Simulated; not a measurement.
# CH3 (doublet): correlated methods under varied settings

Aim: run CH3 (doublet) at one geometry under a spread of methods and options, and see what each costs and gives.

Method: the settings change from run to run; program: unnamed code, Gaussian basis.

15 further runs of the same task are left out: 5 that didn't finish, 10 set aside as unsound or not needed. Runs told in other sessions of the task aren't counted.

## Step 1: The system

The geometry is a PBE0/def2-TZVP stationary point (not a proven minimum).

4 atoms, charge 0, spin multiplicity 2.

Atoms are counted from 1 here; the program's logs count them from 0.

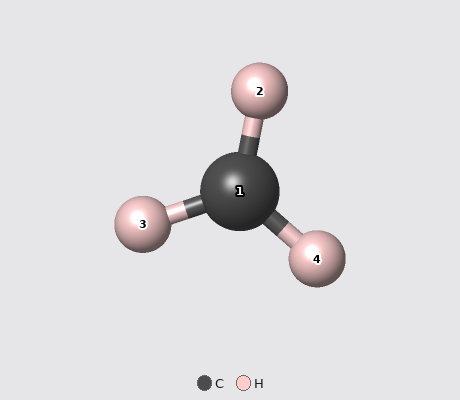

The structure; carbon dark grey, hydrogen pink; atoms are numbered from 1 in the order of the file.

Geometry (Å):

```csv
atom,x (Å),y (Å),z (Å)
C1,0.00000,0.00000,0.00000
H2,1.07993,0.01403,-0.00032
H3,-0.55211,0.92823,-0.00273
H4,-0.52782,-0.94226,0.00305
```

## Step 2: MRCISD+Q(7,5)/6-31G

Input file in.yaml:

```yaml
crystal:
  periodic: [false, false, false]
  atoms:
    - {symbol: C, position_ang: [0.000000, 0.000000, 0.000000]}
    - {symbol: H, position_ang: [1.079931, 0.014026, -0.000321]}
    - {symbol: H, position_ang: [-0.552113, 0.928231, -0.002734]}
    - {symbol: H, position_ang: [-0.527818, -0.942256, 0.003055]}
basis:
  gaussian: {orbitals: 6-31G}
magnetization: {spin_polarized: false, initial_magnetization: 1}
correlation: {method: fic_mrcisd_q, electrons: outside_noble_gas, active_space: {window: {electrons: 7, orbitals: 5}}}
```

Command:

```sh
dft run in.yaml --threads 1 --pin off --events-out ev --progress --plain --max-ram 2393MiB
```

Log:

```text
Functional definition: HF
  name "HF"
  cite "Fock, Z. Phys. 61, 126 (1930) doi:10.1007/BF01340294"
  parent pbe
  exchange = exact_x
  correlation = 0
223 factors; integrals over basis functions are off by at most 2.9e-4 eV
mean field evaluation 1: about -1075.6684 eV, gradient 1.1e1 eV
mean field evaluation 2: about -1075.6654 eV, gradient 1.1e1 eV
mean field evaluation 4: about -1076.0265 eV, gradient 8.7e-1 eV
mean field evaluation 8: about -1076.0285 eV, gradient 2.2e-7 eV
mean field -1076.02854157 eV, -39.5433195443 hartree, gradient 1.8e-6 eV, S^2 0.750000; 0 other end points of the search recorded, 0 dependent functions left out
reference -1076.02854157 eV, -39.5433195443 hartree; 5, 4 occupied and 10, 11 virtual orbitals, 223 factors
state -1076.51850405 eV, -39.5613253335 hartree
contracted CI cycle   1: correlation 0.00000000 eV, 0.0000000000 hartree, residual 1.15e1 eV
contracted CI cycle   2: correlation -1.98066958 eV, -0.0727882645 hartree, residual 2.63e0 eV
contracted CI cycle   3: correlation -2.08896291 eV, -0.0767679710 hartree, residual 7.21e-1 eV
contracted CI cycle   4: correlation -2.09877713 eV, -0.0771286369 hartree, residual 1.75e-1 eV
contracted CI cycle   5: correlation -2.09930432 eV, -0.0771480107 hartree, residual 3.88e-2 eV
contracted CI cycle   6: correlation -2.09932836 eV, -0.0771488941 hartree, residual 7.96e-3 eV
contracted CI cycle   7: correlation -2.09932957 eV, -0.0771489386 hartree, residual 1.99e-3 eV
contracted CI cycle   8: correlation -2.09932964 eV, -0.0771489413 hartree, residual 4.58e-4 eV
state -1076.51850405 eV, -39.5613253335 hartree; corrected -1078.69732151 eV, -39.6413953983 hartree
Total energy: -1078.69732151 eV, -39.6413953983 hartree
```

Run time: 0.33 s. Hardware: 1 thread of Arm Neoverse V1, shared host.

From the report: 22 determinants; active occupations 2.00, 2.00, 1.98, 1.00, 0.02.

## Step 3: MP2 on ROHF/def2-mTZVP

Changes to in.yaml since step 2:

```diff
@@ -8,4 +8,4 @@
 basis:
-  gaussian: {orbitals: 6-31G}
+  gaussian: {orbitals: def2-mTZVP}
 magnetization: {spin_polarized: false, initial_magnetization: 1}
-correlation: {method: fic_mrcisd_q, electrons: outside_noble_gas, active_space: {window: {electrons: 7, orbitals: 5}}}
+correlation: {method: mp2, electrons: outside_noble_gas}
```

Same command.

Log:

```text
Functional definition: HF
  name "HF"
  cite "Fock, Z. Phys. 61, 126 (1930) doi:10.1007/BF01340294"
  parent pbe
  exchange = exact_x
  correlation = 0
284 factors; integrals over basis functions are off by at most 1.3e-3 eV
mean field evaluation 1: about -1076.0552 eV, gradient 1.5e1 eV
mean field evaluation 2: about -1076.0557 eV, gradient 1.5e1 eV
mean field evaluation 4: about -1076.6408 eV, gradient 1.3e0 eV
mean field evaluation 8: about -1076.6462 eV, gradient 1.3e-4 eV
mean field -1076.64622658 eV, -39.5660190498 hartree, gradient 2.5e-6 eV, S^2 0.750000; 0 other end points of the search recorded, 0 dependent functions left out
mean field evaluation 16: about -1076.7589 eV, gradient 3.6e-1 eV
1 core orbitals not correlated: weight in the atoms' cores, before any rotation towards them, 1.000 or more for the frozen orbitals, at most 0.000 for the correlated occupied ones
reference -1076.64622658 eV, -39.5660190498 hartree; 4, 3 occupied and 23, 24 virtual orbitals, 284 factors
second order -3.18265397 eV of doubles, -0.06548107 eV of singles
Total energy: -1079.89436162 eV, -39.6853858110 hartree
```

Wall time 0.12 s (1 thread of Arm Neoverse V1, shared host).

## Step 4: CCSDT(Q) on ROHF/def2-mTZVP

Changes to in.yaml since step 3:

```diff
@@ -8,4 +8,4 @@
 basis:
-  gaussian: {orbitals: def2-mTZVP}
+  gaussian: {orbitals: def2-mTZVP, point_charges: [{charge: -1.00, position_ang: [4.000, 0.475, -0.464]}]}
 magnetization: {spin_polarized: false, initial_magnetization: 1}
-correlation: {method: mp2, electrons: outside_noble_gas}
+correlation: {method: ccsdt_q, electrons: valence, diis_vectors: 12}
```

Same command.

Log (excerpt; [...] marks lines left out):

```text
Functional definition: HF
  name "HF"
  cite "Fock, Z. Phys. 61, 126 (1930) doi:10.1007/BF01340294"
  parent pbe
[...]
483 factors; integrals over basis functions are off by at most 1.5e-7 eV
[...]
mean field -1076.78370964 eV, -39.5710714592 hartree, gradient 1.2e-6 eV, S^2 0.750000; 0 other end points of the search recorded, 0 dependent functions left out
[...]
1 core orbitals not correlated: weight in the atoms' cores, before any rotation towards them, 1.000 or more for the frozen orbitals, at most 0.000 for the correlated occupied ones
reference -1076.78370964 eV, -39.5710714592 hartree; 4, 3 occupied and 23, 24 virtual orbitals, 483 factors
second order -3.18591367 eV of doubles, -0.06471870 eV of singles
cycle   1  -3.63762127 eV  change   -3.9e-1 eV  update   4.6e-2
[...]
cycle  13  -3.88021441 eV  change    2.2e-7 eV  update   2.6e-7
perturbative correction -0.00099113 eV, -0.0000364235 hartree
Total energy: -1080.66491519 eV, -39.7137031323 hartree
```

Wall time 3.2 s (1 thread of Arm Neoverse V1, shared host).

From the report: correlation -3.8812 eV; T1 0.015; largest double amplitude 0.04.

## Step 5: CASSCF(5,8)/6-31G

Changes to in.yaml since step 4:

```diff
@@ -8,4 +8,4 @@
 basis:
-  gaussian: {orbitals: def2-mTZVP, point_charges: [{charge: -1.00, position_ang: [4.000, 0.475, -0.464]}]}
+  gaussian: {orbitals: 6-31G, point_charges: [{charge: -0.50, position_ang: [4.059, -0.214, 0.141]}]}
 magnetization: {spin_polarized: false, initial_magnetization: 1}
-correlation: {method: ccsdt_q, electrons: valence, diis_vectors: 12}
+correlation: {active_space: {window: {electrons: 5, orbitals: 8}}}
```

Launched as before.

Log:

```text
Functional definition: HF
  name "HF"
  cite "Fock, Z. Phys. 61, 126 (1930) doi:10.1007/BF01340294"
  parent pbe
  exchange = exact_x
  correlation = 0
223 factors; integrals over basis functions are off by at most 2.9e-4 eV
mean field evaluation 1: about -1075.7168 eV, gradient 1.1e1 eV
mean field evaluation 2: about -1075.7138 eV, gradient 1.1e1 eV
mean field evaluation 4: about -1076.0745 eV, gradient 8.8e-1 eV
mean field evaluation 8: about -1076.0765 eV, gradient 2.2e-7 eV
mean field -1076.07647984 eV, -39.5450812431 hartree, gradient 1.8e-6 eV, S^2 0.750000; 0 other end points of the search recorded, 0 dependent functions left out
reference -1076.07647984 eV, -39.5450812431 hartree; 5, 4 occupied and 10, 11 virtual orbitals, 223 factors
state -1077.61764691 eV, -39.6017180884 hartree
Total energy: -1077.61764691 eV, -39.6017180884 hartree
```

Wall time 6 s (1 thread of Arm Neoverse V1, shared host).

From the report: 1,568 determinants; active occupations 1.98, 1.97, 0.99, 0.02, 0.02, 0.01, 0.00, 0.00.

## Step 6: MRCISD+Q(relaxed)(5,7)/def2-SVP

Changes to in.yaml since step 5:

```diff
@@ -8,4 +8,4 @@
 basis:
-  gaussian: {orbitals: 6-31G, point_charges: [{charge: -0.50, position_ang: [4.059, -0.214, 0.141]}]}
+  gaussian: {orbitals: def2-SVP}
 magnetization: {spin_polarized: false, initial_magnetization: 1}
-correlation: {active_space: {window: {electrons: 5, orbitals: 8}}}
+correlation: {method: fic_mrcisd_q_relaxed, electrons: all, active_space: {window: {electrons: 5, orbitals: 7}}}
```

Same command.

Log (excerpt; [...] marks lines left out):

```text
Functional definition: HF
  name "HF"
  cite "Fock, Z. Phys. 61, 126 (1930) doi:10.1007/BF01340294"
  parent pbe
[...]
306 factors; integrals over basis functions are off by at most 1.3e-3 eV
[...]
mean field -1075.63555122 eV, -39.5288774155 hartree, gradient 9.4e-6 eV, S^2 0.750000; 0 other end points of the search recorded, 0 dependent functions left out
reference -1075.63555122 eV, -39.5288774155 hartree; 5, 4 occupied and 24, 25 virtual orbitals, 306 factors
state -1076.96220886 eV, -39.5776311844 hartree
contracted CI cycle   1: correlation 0.00000000 eV, 0.0000000000 hartree, residual 1.66e1 eV
contracted CI cycle   2: correlation -2.72530457 eV, -0.1001530955 hartree, residual 3.57e0 eV
contracted CI cycle   3: correlation -2.86177242 eV, -0.1051681965 hartree, residual 1.24e0 eV
contracted CI cycle   4: correlation -2.88063376 eV, -0.1058613382 hartree, residual 5.46e-1 eV
contracted CI cycle   5: correlation -2.88449010 eV, -0.1060030559 hartree, residual 2.20e-1 eV
contracted CI cycle   6: correlation -2.88508316 eV, -0.1060248505 hartree, residual 7.98e-2 eV
contracted CI cycle   7: correlation -2.88515963 eV, -0.1060276607 hartree, residual 2.75e-2 eV
contracted CI cycle   8: correlation -2.88516901 eV, -0.1060280056 hartree, residual 1.05e-2 eV
contracted CI cycle   9: correlation -2.88517035 eV, -0.1060280547 hartree, residual 3.96e-3 eV
contracted CI cycle  10: correlation -2.88517053 eV, -0.1060280614 hartree, residual 1.49e-3 eV
state -1076.96220886 eV, -39.5776311844 hartree; corrected -1079.96209275 eV, -39.6878748840 hartree
Total energy: -1079.96209275 eV, -39.6878748840 hartree
```

Wall time 2.9 s (1 thread of Arm Neoverse V1, shared host).

From the report: 345 determinants; active occupations 1.98, 1.98, 1.00, 0.02, 0.02, 0.01, 0.00.

## Step 7: CCSDT(Q)/B on ROHF/cc-pVDZ

Changes to in.yaml since step 6:

```diff
@@ -8,4 +8,4 @@
 basis:
-  gaussian: {orbitals: def2-SVP}
+  gaussian: {orbitals: cc-pVDZ}
 magnetization: {spin_polarized: false, initial_magnetization: 1}
-correlation: {method: fic_mrcisd_q_relaxed, electrons: all, active_space: {window: {electrons: 5, orbitals: 7}}}
+correlation: {method: ccsdt_q_b, electrons: all}
```

Same command.

Log (excerpt; [...] marks lines left out):

```text
Functional definition: HF
  name "HF"
  cite "Fock, Z. Phys. 61, 126 (1930) doi:10.1007/BF01340294"
  parent pbe
[...]
515 factors; integrals over basis functions are off by at most 2.0e-7 eV
[...]
mean field -1076.47261686 eV, -39.5596390102 hartree, gradient 3.0e-6 eV, S^2 0.750000; 0 other end points of the search recorded, 0 dependent functions left out
[...]
reference -1076.47261686 eV, -39.5596390102 hartree; 5, 4 occupied and 24, 25 virtual orbitals, 515 factors
second order -3.56219110 eV of doubles, -0.06625111 eV of singles
cycle   1  -4.09800686 eV  change   -4.7e-1 eV  update   4.3e-2
[...]
cycle  12  -4.32721386 eV  change    6.4e-7 eV  update   1.8e-7
perturbative correction -0.00319040 eV, -0.0001172451 hartree
Total energy: -1080.80302112 eV, -39.7187784315 hartree
```

It took 6 s on 1 thread of Arm Neoverse V1, shared host.

From the report: correlation -4.3304 eV; T1 0.012; largest double amplitude 0.04.

## Step 8: The runs in one table

Where basis and cores are those of an earlier FCI/6-31G run (-1078.7002 eV), and the records show the same count of frozen orbitals and kind of state, the miss against it is given; a blank cell means that this couldn't be shown.

```csv
level,correlated,functions,energy (eV),from FCI (meV),time
"MRCISD+Q(7,5)/6-31G",outside noble gas,15,-1078.6973,2.9,0.33 s
MP2 on ROHF/def2-mTZVP,outside noble gas,28,-1079.8944,,0.12 s
CCSDT(Q) on ROHF/def2-mTZVP (beside a point charge),valence,28,-1080.6649,,3.2 s
"CASSCF(5,8)/6-31G (beside a point charge)",,15,-1077.6176,,6 s
"MRCISD+Q(relaxed)(5,7)/def2-SVP",all,29,-1079.9621,,2.9 s
CCSDT(Q)/B on ROHF/cc-pVDZ,all,29,-1080.8030,,6 s
```

## Step 9: Outcome

```
quantity                                           value
    runs                                               6
quickest                  MP2 on ROHF/def2-mTZVP, 0.12 s
 slowest  CASSCF(5,8)/6-31G (beside a point charge), 6 s
```

What this shows: Total energies in different bases, with other cores or another treatment of relativity can't be set against each other. CASSCF(5,8)/6-31G (beside a point charge) took 50 times as long as MP2 on ROHF/def2-mTZVP; the jobs differ in more than the method.
